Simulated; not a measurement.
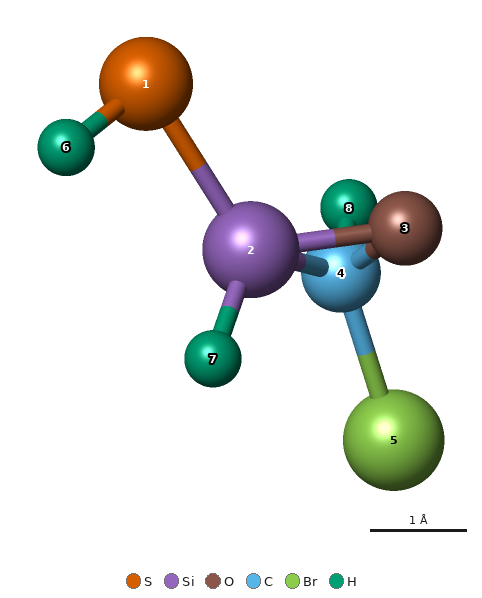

Figure 1. The structure as given in the input (ball-and-stick view, seen at a tilt; atoms are numbered from 1 in the order of the input).

## Run report: CH$_{3}$BrOSSi, molecular dynamics (part 1 of 2)

- system: CH$_{3}$BrOSSi, SMILES S[SiH]1OC1Br
- method: RKS r2SCAN/def2-SVP

The geometry comes from this level: PBE0-D4/def2-TZVP. Figures and captions count atoms from 1; the log counts them from 0 in places.

**Input file**
```yaml
crystal:
  periodic: [false, false, false]
  atoms:
    - {symbol: S, position_ang: [0.337112, 2.237015, 0.615628]}
    - {symbol: Si, position_ang: [0.068385, 0.153531, 0.476108]}
    - {symbol: O, position_ang: [1.219740, -0.672063, -0.396790]}
    - {symbol: C, position_ang: [-0.053298, -0.752930, -1.076470]}
    - {symbol: Br, position_ang: [-0.795028, -2.533809, -1.162292]}
    - {symbol: H, position_ang: [-0.238939, 2.288480, 1.828886]}
    - {symbol: H, position_ang: [-0.410327, -0.434111, 1.740313]}
    - {symbol: H, position_ang: [-0.035446, -0.343115, -2.081083]}
basis:
  gaussian: {orbitals: def2-SVP}
hamiltonian: {xc: {name: r2SCAN}}
md: {timestep: 2 fs, n_steps: 20, ensemble: nvt_nose_hoover, temperature: 300, initial_velocities: maxwell_boltzmann, seed: 790}
```

Command:
```bash
dft run in.yaml --threads 4 --pin off --events-out ev --progress --plain --max-ram 10444MiB
```

**The program's output**
```
Functional definition: r2SCAN
  name "r2SCAN"
  cite "Furness, Kaplan, Ning, Perdew & Sun, J. Phys. Chem. Lett. 11, 8208 (2020) doi:10.1021/acs.jpclett.0c02405"
  cite "Furness, Kaplan, Ning, Perdew & Sun, J. Phys. Chem. Lett. 11, 9248 (2020) doi:10.1021/acs.jpclett.0c03077"
  parent r2scan
  parameter k0 = 0.174
  parameter k1 = 0.065
  parameter a1 = 4.9479
  exchange = r2scan_x(k0 = k0, k1 = k1, a1 = a1)
  correlation = r2scan_c
1221 factors; their error is unknown
mean field evaluation 1: about -91867.1639 eV, gradient 4.9e1 eV
mean field evaluation 2: about -91831.4994 eV, gradient 1.3e2 eV
mean field evaluation 4: about -91872.1229 eV, gradient 1.3e1 eV
mean field evaluation 8: about -91872.4811 eV, gradient 1.9e-1 eV
mean field evaluation 16: about -91872.3662 eV, gradient 1.8e-4 eV
mean field -91872.36622845 eV, -3376.2471855692 hartree, gradient 3.5e-5 eV, S^2 0.000000; 0 other end points of the search recorded, 0 dependent functions left out
the calculation of the forces begins
reference -91872.36623679 eV, -3376.2471858754 hartree; 41, 41 occupied and 70, 70 virtual orbitals, 1221 factors
md step     0: t =     0.00 fs  T =   300.0 K  F+E_penalty+E_count = -91872.36622845 eV  E_kin = 0.232668 eV  conserved = -91872.13356045 eV  (29 SCF iters)
these checks for a lower state are left out or cut short: starts, cluster_reference, orbital_swaps, neighbouring_geometries, increment
1221 factors; their error is unknown
mean field -91872.31954903 eV, -3376.2454701321 hartree, gradient 1.9e-5 eV, S^2 0.000000; 0 other end points of the search recorded, 0 dependent functions left out
[... from here on the field's lines of each further geometry are left out, up to the last ...]
md step     1: t =     2.00 fs  T =   244.9 K  F+E_penalty+E_count = -91872.31954903 eV  E_kin = 0.189899 eV  conserved = -91872.12965366 eV  (30 SCF iters)
md step     2: t =     4.00 fs  T =   192.0 K  F+E_penalty+E_count = -91872.27911562 eV  E_kin = 0.148925 eV  conserved = -91872.13022131 eV  (30 SCF iters)
md step     3: t =     6.00 fs  T =   148.8 K  F+E_penalty+E_count = -91872.24503625 eV  E_kin = 0.115403 eV  conserved = -91872.12972110 eV  (31 SCF iters)
md step     4: t =     8.00 fs  T =   122.0 K  F+E_penalty+E_count = -91872.22288093 eV  E_kin = 0.094626 eV  conserved = -91872.12843124 eV  (32 SCF iters)
md step     5: t =    10.00 fs  T =   130.8 K  F+E_penalty+E_count = -91872.23046587 eV  E_kin = 0.101407 eV  conserved = -91872.12936382 eV  (32 SCF iters)
md step     6: t =    12.00 fs  T =   154.4 K  F+E_penalty+E_count = -91872.25142894 eV  E_kin = 0.119740 eV  conserved = -91872.13219036 eV  (31 SCF iters)
md step     7: t =    14.00 fs  T =   158.9 K  F+E_penalty+E_count = -91872.25220186 eV  E_kin = 0.123202 eV  conserved = -91872.12976405 eV  (31 SCF iters)
md step     8: t =    16.00 fs  T =   164.8 K  F+E_penalty+E_count = -91872.25740468 eV  E_kin = 0.127815 eV  conserved = -91872.13067330 eV  (32 SCF iters)
md step     9: t =    18.00 fs  T =   168.1 K  F+E_penalty+E_count = -91872.25961168 eV  E_kin = 0.130386 eV  conserved = -91872.13068494 eV  (31 SCF iters)
md step    10: t =    20.00 fs  T =   171.5 K  F+E_penalty+E_count = -91872.25933587 eV  E_kin = 0.133041 eV  conserved = -91872.12818663 eV  (33 SCF iters)
md step    11: t =    22.00 fs  T =   203.2 K  F+E_penalty+E_count = -91872.28599774 eV  E_kin = 0.157570 eV  conserved = -91872.13084615 eV  (33 SCF iters)
md step    12: t =    24.00 fs  T =   231.0 K  F+E_penalty+E_count = -91872.30700495 eV  E_kin = 0.179154 eV  conserved = -91872.13092678 eV  (32 SCF iters)
md step    13: t =    26.00 fs  T =   252.4 K  F+E_penalty+E_count = -91872.32096618 eV  E_kin = 0.195771 eV  conserved = -91872.12904056 eV  (33 SCF iters)
md step    14: t =    28.00 fs  T =   277.4 K  F+E_penalty+E_count = -91872.34416036 eV  E_kin = 0.215136 eV  conserved = -91872.13374264 eV  (31 SCF iters)
md step    15: t =    30.00 fs  T =   253.5 K  F+E_penalty+E_count = -91872.32190609 eV  E_kin = 0.196624 eV  conserved = -91872.13089583 eV  (32 SCF iters)
md step    16: t =    32.00 fs  T =   208.9 K  F+E_penalty+E_count = -91872.28496359 eV  E_kin = 0.162052 eV  conserved = -91872.12933288 eV  (34 SCF iters)
md step    17: t =    34.00 fs  T =   173.3 K  F+E_penalty+E_count = -91872.25814129 eV  E_kin = 0.134418 eV  conserved = -91872.13085085 eV  (31 SCF iters)
md step    18: t =    36.00 fs  T =   131.5 K  F+E_penalty+E_count = -91872.22351929 eV  E_kin = 0.101971 eV  conserved = -91872.12928209 eV  (30 SCF iters)
md step    19: t =    38.00 fs  T =   108.4 K  F+E_penalty+E_count = -91872.20359633 eV  E_kin = 0.084096 eV  conserved = -91872.12775600 eV  (33 SCF iters)
the calculation of the forces begins
reference -91872.21624728 eV, -3376.2416738626 hartree; 41, 41 occupied and 70, 70 virtual orbitals, 1221 factors
1221 factors; their error is unknown
mean field evaluation 192: about -91872.2162 eV, gradient 3.9e-3 eV
mean field -91872.21623885 eV, -3376.2416735531 hartree, gradient 1.6e-5 eV, S^2 0.000000; 1 other end points of the search recorded, 0 dependent functions left out
the calculation of the forces begins
reference -91872.21624728 eV, -3376.2416738626 hartree; 41, 41 occupied and 70, 70 virtual orbitals, 1221 factors
md step    20: t =    40.00 fs  T =   121.7 K  F+E_penalty+E_count = -91872.21623885 eV  E_kin = 0.094390 eV  conserved = -91872.13065458 eV  (30 SCF iters)
```

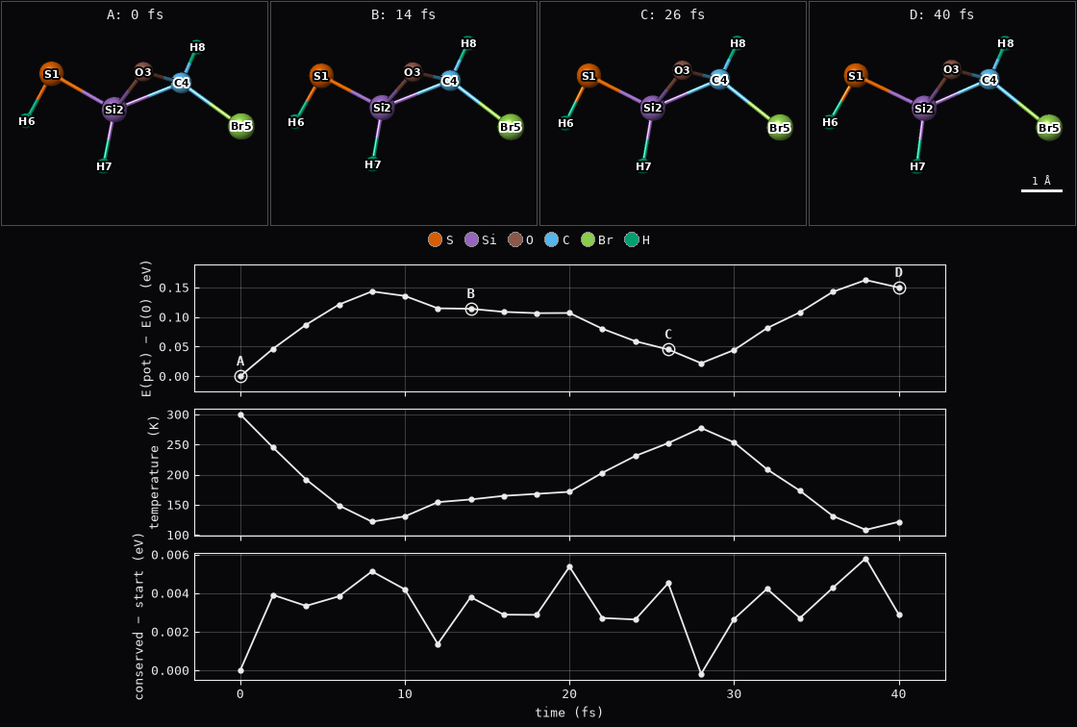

Figure 2. Frames of the molecular dynamics (ball-and-stick, seen at a tilt) above the curves, on which the letters mark them. The trajectory kept here has 21 frames over 40 fs. The temperature starts at 300 K, ranges from 108 to 300 K and averages 194 K over the second half. The potential energy ends 0.150 eV above its first value. The conserved quantity stays within 0.006 eV. After an unweighted best fit of the last frame on the first, the root-mean-square displacement is 0.12 Å, and S1 has moved furthest (0.20 Å).

```
Total energy: -91872.21624728 eV, -3376.2416738626 hartree
Atom 0 at     0.273795     2.335705     0.669471 Å, force     0.027372    -1.572871    -0.427529 eV/Å
Atom 1 at     0.103034     0.108430     0.421839 Å, force    -0.332365     1.812257     1.011639 eV/Å
Atom 2 at     1.318376    -0.721882    -0.422645 Å, force     0.744329    -0.341746     0.483939 eV/Å
Atom 3 at     0.099527    -0.804516    -1.117456 Å, force    -0.755118     0.034559    -0.459226 eV/Å
Atom 4 at    -0.827595    -2.537237    -1.153290 Å, force     0.195874    -0.144586    -0.042334 eV/Å
Atom 5 at    -0.109629     2.255523     1.956363 Å, force    -0.056921    -0.019866     0.188456 eV/Å
Atom 6 at    -0.478482    -0.525251     1.645839 Å, force     0.240223     0.146295    -0.187814 eV/Å
Atom 7 at     0.146845    -0.424207    -2.129400 Å, force    -0.063394     0.085959    -0.567132 eV/Å
Dipole moment:    -0.191042     0.368796     0.359737 e Å
```

**Trajectory as extended XYZ (Å, eV, eV/Å), 21 frames, from step=0 to step=20**
```
8
Properties=species:S:1:pos:R:3:forces:R:3 step=0 time_fs=0.0 energy=-91872.36623 temperature=300.0
S     0.3371    2.2370    0.6156    0.1302   0.2593  -0.1572
Si    0.0684    0.1535    0.4761   -0.5361   0.3646   0.6589
O     1.2197   -0.6721   -0.3968    0.6526  -0.3888  -0.4055
C    -0.0533   -0.7529   -1.0765    0.0076  -0.0880   0.0452
Br   -0.7950   -2.5338   -1.1623   -0.1252  -0.3046  -0.0203
H    -0.2389    2.2885    1.8289   -0.0915   0.0409   0.1943
H    -0.4103   -0.4341    1.7403   -0.0452  -0.0482   0.0926
H    -0.0354   -0.3431   -2.0811    0.0076   0.1648  -0.4080
8
Properties=species:S:1:pos:R:3:forces:R:3 step=1 time_fs=2.0 energy=-91872.31955 temperature=244.9
S     0.3313    2.2292    0.6188    0.4501   0.5824  -0.7122
Si    0.0784    0.1622    0.4693   -0.8531   0.4338   0.7473
O     1.2098   -0.6712   -0.3935    1.3801  -0.6220  -0.3631
C    -0.0432   -0.7492   -1.0741   -0.2219  -0.1080  -0.4352
Br   -0.7967   -2.5346   -1.1617   -0.0963  -0.2037  -0.0273
H    -0.2289    2.2904    1.8164   -0.3358   0.0249   0.7205
H    -0.3912   -0.4248    1.7177   -0.1689  -0.1741   0.3782
H     0.0152   -0.3456   -2.0842   -0.1541   0.0666  -0.3081
8
Properties=species:S:1:pos:R:3:forces:R:3 step=2 time_fs=4.0 energy=-91872.27912 temperature=192.0
S     0.3261    2.2220    0.6211    0.3812   0.9673  -0.4361
Si    0.0872    0.1715    0.4635   -1.1753   0.2721   0.9869
O     1.2032   -0.6719   -0.3912    1.9387  -0.7865  -0.2913
C    -0.0338   -0.7458   -1.0731   -0.3700   0.0142  -1.1859
Br   -0.7985   -2.5354   -1.1611   -0.0684  -0.1098  -0.0323
H    -0.2318    2.2934    1.8315   -0.1919  -0.0313   0.4194
H    -0.3785   -0.4222    1.7096   -0.1873  -0.1747   0.3868
H     0.0600   -0.3455   -2.0992   -0.3270  -0.1512   0.1525
8
Properties=species:S:1:pos:R:3:forces:R:3 step=3 time_fs=6.0 energy=-91872.24504 temperature=148.8
S     0.3213    2.2161    0.6229    0.1217   1.3795   0.2639
Si    0.0943    0.1811    0.4591   -1.4412  -0.1811   1.2885
O     1.2012   -0.6744   -0.3895    2.2016  -0.8287  -0.2177
C    -0.0256   -0.7423   -1.0760   -0.4456   0.0123  -1.3919
Br   -0.8003   -2.5363   -1.1605   -0.0443  -0.0221  -0.0365
H    -0.2420    2.2951    1.8627    0.1356  -0.1077  -0.2930
H    -0.3730   -0.4262    1.7163   -0.1021  -0.0442   0.1161
H     0.0922   -0.3513   -2.1083   -0.4256  -0.2081   0.2706
8
Properties=species:S:1:pos:R:3:forces:R:3 step=4 time_fs=8.0 energy=-91872.22288 temperature=122.0
S     0.3167    2.2118    0.6250    0.0131   1.7309   0.6261
Si    0.0995    0.1905    0.4564   -1.5320  -0.8096   1.3798
O     1.2046   -0.6789   -0.3884    2.1040  -0.7277  -0.1711
C    -0.0188   -0.7388   -1.0833   -0.4603  -0.1590  -0.8396
Br   -0.8021   -2.5372   -1.1600   -0.0256   0.0574  -0.0394
H    -0.2470    2.2927    1.8826    0.2967  -0.1470  -0.6495
H    -0.3714   -0.4320    1.7275   -0.0045   0.1074  -0.1903
H     0.1081   -0.3649   -2.1070   -0.3913  -0.0523  -0.1161
8
Properties=species:S:1:pos:R:3:forces:R:3 step=5 time_fs=10.0 energy=-91872.23047 temperature=130.8
S     0.3121    2.2095    0.6278    0.1538   1.9615   0.3964
Si    0.1027    0.1988    0.4557   -1.3933  -1.4286   1.1124
O     1.2131   -0.6852   -0.3876    1.6798  -0.5103  -0.1771
C    -0.0135   -0.7359   -1.0933   -0.3693  -0.3243  -0.0626
Br   -0.8040   -2.5381   -1.1595   -0.0114   0.1233  -0.0373
H    -0.2407    2.2847    1.8777    0.1867  -0.1286  -0.3985
H    -0.3699   -0.4336    1.7313    0.0297   0.1775  -0.3196
H     0.1091   -0.3807   -2.1102   -0.2760   0.1295  -0.5138
```

The run behind this (8 atoms in its input) needed 24 s (wall time) on 4 threads of Intel Xeon 6975P-C. The host was shared with other jobs. The program was a development build.
